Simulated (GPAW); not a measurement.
# The band structure of MoTe₂

A single layer of MoTe₂ with a hexagonal cell, 3.6 Å from its lowest to its highest nuclei; a = 3.518 Å in the plane. The plot shows bands taken from a PBE calculation by GPAW (a plane-wave cutoff of 450 eV). Dots are the computed points. Zero is the top of the valence band.

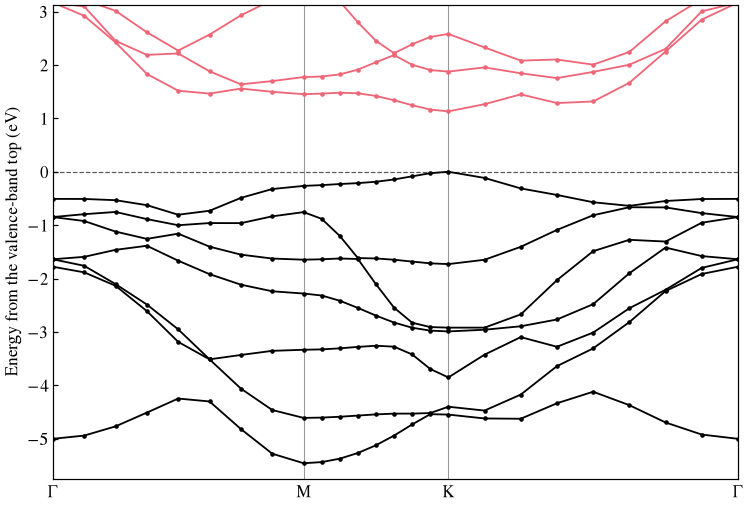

Both band edges lie at K on this path. The smallest gap on the path, 1.13 eV, is a vertical one to within 0.01 eV. The top valence bands (7 of them) reach down to −5.5 eV. Gaps from PBE tend to fall short of measured ones, often by a third or more. Spin–orbit coupling is left out.

```
point  highest filled (eV)  lowest empty (eV)  difference (eV)
    Γ                −0.51               3.17             3.68
    M                −0.26               1.45             1.72
    K                 0.00               1.13             1.13
```

Some of these levels lie outside the frame of the plot.

Measured cost of this study's runs, whether or not they are used above (GPAW, PBE, Te2Mo, 3 atoms, cutoff 450 eV), all on 4 MPI ranks of Arm Neoverse V1, shared host:

| run | k-mesh | wall time |
| --- | --- | --- |
| SCF | 12×12×1 | 11 s |
| bands | – | 11 s |

Each time is that of one step. Some steps read the files of earlier runs, which need not all be listed here.
